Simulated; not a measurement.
## Energy of As along a strain of the cell

System: As (Cmce, 4 atoms in the cell).
Method: Kohn-Sham DFT of a periodic cell, PBEsol, all-electron LAPW, scalar-relativistic, no spin polarisation.

The 5 runs differ only in the geometry, by a strain of the cell at fixed fractional positions. Against run 3, the strain is εzz = η. The structure derives from an entry of the Crystallography Open Database.

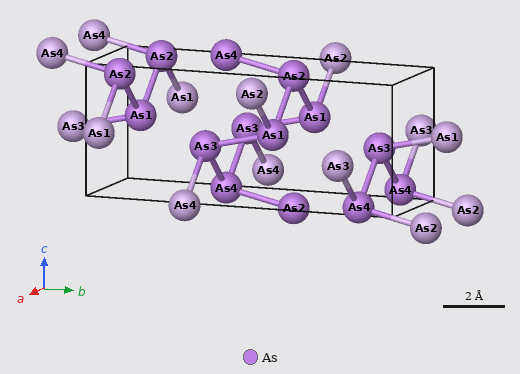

Figure 1. The structure of run 3 (ball-and-stick view of the cell 2 times as large as that of the calculation, set on its symmetry axes, seen slightly off an axis; neighbours outside the cell are drawn fainter; atoms are numbered from 1 in the order of the input). An atom can appear more than once, as a periodic image.

### Input of run 3
```yaml
crystal:
  lattice:
    - [1.825, -5.5, 0.0]
    - [1.825, 5.5, 0.0]
    - [0.0, 0.0, 4.47]
  atoms:
    - { symbol: As, position: [0.39, 0.61, 0.56] }
    - { symbol: As, position: [0.89, 0.11, 0.94] }
    - { symbol: As, position: [0.61, 0.39, 0.44] }
    - { symbol: As, position: [0.11, 0.89, 0.06] }
kpoints:
  mp_grid: { grid: [8, 8, 6] }
  band_path:
    path:
      - [0.0, 0.0, 0.0]
      - [0.2775258264, 0.2775258264, 0.0]
      - [0.0, 0.5, 0.0]
      - [0.0, 0.5, 0.5]
      - [0.2775258264, 0.2775258264, 0.5]
      - [0.0, 0.0, 0.5]
      - [0.0, 0.0, 0.0]
      - [-0.5, 0.5, 0.0]
    npoints: 8
scf:
  occupations: { method: fermi_dirac, width: 0.05 }
hamiltonian:
  xc: pbesol
  pseudopotentials: { kind: all_electron, lapw: { basis_error: 0.002 } }
output:
  forces: true
  stress: true
  eigenvalues: true
```

Command:
```bash
dft run input.yaml --threads 2 --pin off --max-ram 8192MiB --backend cpu --events-out ev --progress --plain --runs-dir out
```

Lattice vectors (Å) and fractional positions of run 3:
```
   1.825000   -5.500000    0.000000
   1.825000    5.500000    0.000000
   0.000000    0.000000    4.470000
As  0.390000  0.610000  0.560000
As  0.890000  0.110000  0.940000
As  0.610000  0.390000  0.440000
As  0.110000  0.890000  0.060000
```

Run 2 differs from it as follows:
```diff
-    - [0.0, 0.0, 4.47]
+    - [0.0, 0.0, 4.3806]
```

### Results, with one run withheld

| run | strain parameter η (%) | free energy per atom, from the lowest run given (meV) | pressure (GPa) | gap on the mesh (eV) |
| --- | --- | --- | --- | --- |
| 1 | −4.0000 | 5.11 | 2.61 | 0.00 |
| 2 | −2.0000 | ? | ? | ? |
| 3 | 0.0000 | 0.00 | −0.28 | 0.02 |
| 4 | 2.0000 | 6.03 | −1.52 | 0.08 |
| 5 | 4.0000 | 17.55 | −2.64 | 0.06 |

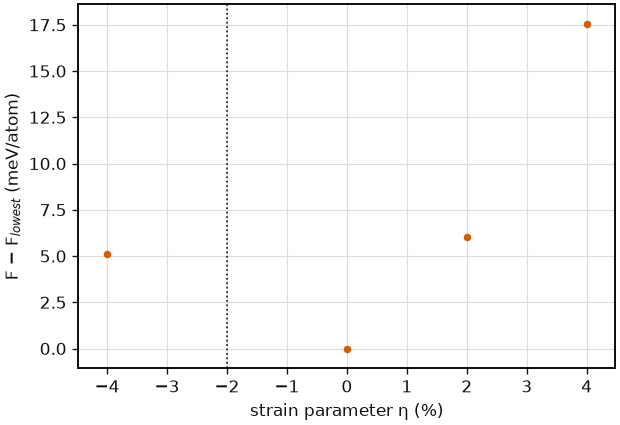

Figure 2. Free energy per atom of the runs given; the dotted line marks run 2.

What should run 2 give?

A quadratic polynomial in the coordinate, fitted to the 4 runs given, misses them by at most 0.05 meV per atom. With x = η − 0.5000, it reads F = 0.99381 + 2.2643 x + 0.70614 x² (meV per atom). At run 2 it gives −0.25 meV per atom, and the run itself gives −0.46. The fit has its minimum at η = −1.1033 %. The gap on the mesh lies between 0.00 eV (run 1) and 0.08 eV (run 4); run 2 has 0.00 eV. These are gaps of this functional on this mesh, which can miss the band edges; they aren't the measured gap.

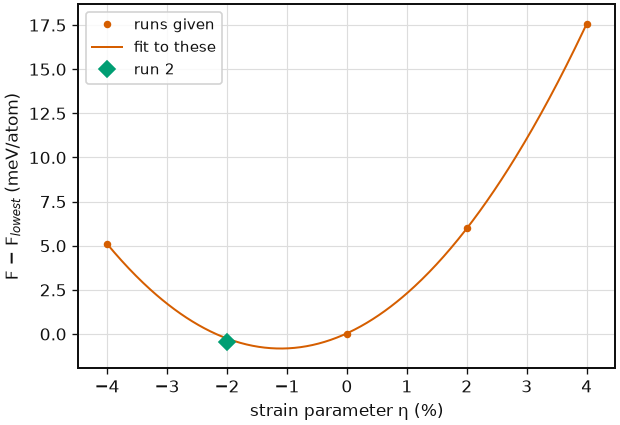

Figure 3. The fit and the withheld run.

### Output, shortened to warnings, some set-up lines, iterations and results (run 2)
```
Basis set: ecut = 277.57160396488456 eV, 909 PW (Γ), FFT grids on a1+a2, a2, a3, exchange–correlation at level 2
Symmetry: 8 space group operations
k-points: 84 of 384
Initial density: superposition of atomic densities (chi_scale 0.1, normalization cell)
[...]
SCF iter   1: F=—  HF=-245923.211622 eV  |F-HF|=—  |Δ(HF+E_count)|=         —  Δρ=2.08e-2  dr2=2.85e-1  ethr=3.08e-4  ⟨swp⟩=3.0  Hψ=29781  notcnv=0
SCF iter   2: F=—  HF=-245923.170536 eV  |F-HF|=—  |Δ(HF+E_count)|=   4.11e-2  Δρ=1.38e-2  dr2=1.54e-1  ethr=3.08e-4  ⟨swp⟩=2.0  Hψ=12972  notcnv=0
SCF iter   3: F=—  HF=-245923.145824 eV  |F-HF|=—  |Δ(HF+E_count)|=   2.47e-2  Δρ=3.59e-3  dr2=1.72e-2  ethr=1.68e-4  ⟨swp⟩=2.0  Hψ=13786  notcnv=0
SCF iter   4: F=—  HF=-245923.138552 eV  |F-HF|=—  |Δ(HF+E_count)|=   7.27e-3  Δρ=1.81e-3  dr2=5.46e-3  ethr=1.87e-5  ⟨swp⟩=2.0  Hψ=12973  notcnv=0
SCF iter   5: F=—  HF=-245923.138852 eV  |F-HF|=—  |Δ(HF+E_count)|=         —  Δρ=7.58e-4  dr2=7.76e-4  ethr=5.93e-6  ⟨swp⟩=2.0  Hψ=12973  notcnv=0
SCF iter   6: F=—  HF=-245923.138799 eV  |F-HF|=—  |Δ(HF+E_count)|=   5.38e-5  Δρ=3.15e-4  dr2=9.76e-5  ethr=8.44e-7  ⟨swp⟩=2.0  Hψ=12973  notcnv=0
SCF iter   7: F=—  HF=-245923.138800 eV  |F-HF|=—  |Δ(HF+E_count)|=   1.22e-6  Δρ=1.24e-4  dr2=1.72e-5  ethr=1.06e-7  ⟨swp⟩=2.0  Hψ=12973  notcnv=0
SCF iter   8: F=—  HF=-245923.138799 eV  |F-HF|=—  |Δ(HF+E_count)|=   3.79e-7  Δρ=2.56e-5  dr2=1.63e-6  ethr=1.78e-9  ⟨swp⟩=2.0  Hψ=22584  notcnv=0
SCF iter   9: F=—  HF=-245923.138799 eV  |F-HF|=—  |Δ(HF+E_count)|=   3.88e-7  Δρ=1.13e-5  dr2=3.54e-7  ethr=1.77e-9  ⟨swp⟩=2.0  Hψ=12974  notcnv=0
SCF iter  10: F=-245923.138799 eV  HF=-245923.138799 eV  |F-HF|=2.53e-8  |Δ(HF+E_count)|=   2.57e-8  Δρ=3.17e-6  dr2=3.70e-8  ethr=3.85e-10  ⟨swp⟩=2.0  Hψ=12977  notcnv=0
SCF 1 converged in 10 iterations: F = -245923.138799 eV  dr2 = 3.70e-8
NSCF: frozen V_eff on 57 k-points
SCF converged after 10 iterations
Free energy (F): -245923.138799 eV
Harris-Foulkes:  -245923.138799 eV  (|F-HF|=2.53e-8)
Internal energy: -245923.135426 eV  (E = F + TS)
E sigma→0 (E₀):  -245923.137113 eV
Entropy (-TS):   -0.003373 eV (-0.843 meV/atom)
Fermi energy:    10.687696 eV
--- Per-component energies (eV) ---
  E_band       = -5151.153874
  E_kinetic    = 251387.520008
  E_xc         = -8951.866308
  E_electrostatic = -488358.789127  (all electrons and nuclei)
  E_smearing   = -0.003373  (= −TS)
  E_closure    = 0.000000  (closes the sum)
  E_atoms      = -245902.898582  (free atoms, spherical and without spin; not in F)
  Σ components = -245923.138799   (vs F -245923.138799, Δ=0.00e0)
  Basis errors (estimates in eV, not in F): energy 8.5e-4 per atom: plane waves 7.8e-4 (4.6e-4 summed), levels above the bands 1.0e-70, relativity 3.8e-8, radial functions 6.5e-5, core shells 8.1e-10; eigenvalues (radial functions only) 8.9e-7; not estimated: angular momenta, meshes, grids; target …
--- Forces (eV/Å), atoms counted from 1 ---
  atom   1  As     0.00000000     0.10304378    -0.14551759
  atom   2  As     0.00000000     0.10304378     0.14551759
  atom   3  As     0.00000000    -0.10304378     0.14551759
  atom   4  As     0.00000000    -0.10304378    -0.14551759
  max |Σ_I F_I| component: 6.94e-18 eV/Å
--- Stress (GPa, compression-positive) ---
        2.074594       0.000000       0.000000
        0.000000       0.303573       0.000000
        0.000000       0.000000       0.884199
  P = ⅓ Tr σ = 1.0875 GPa (10.875 kbar)
```

Cost: 5 timed runs behind this (PBEsol band structure; inputs of 4 atoms) needed 58 to 69 s of wall time each (median 65 s), on 2 threads of Arm Neoverse V1. The hosts were shared, so the times are rough. The program was a development build.
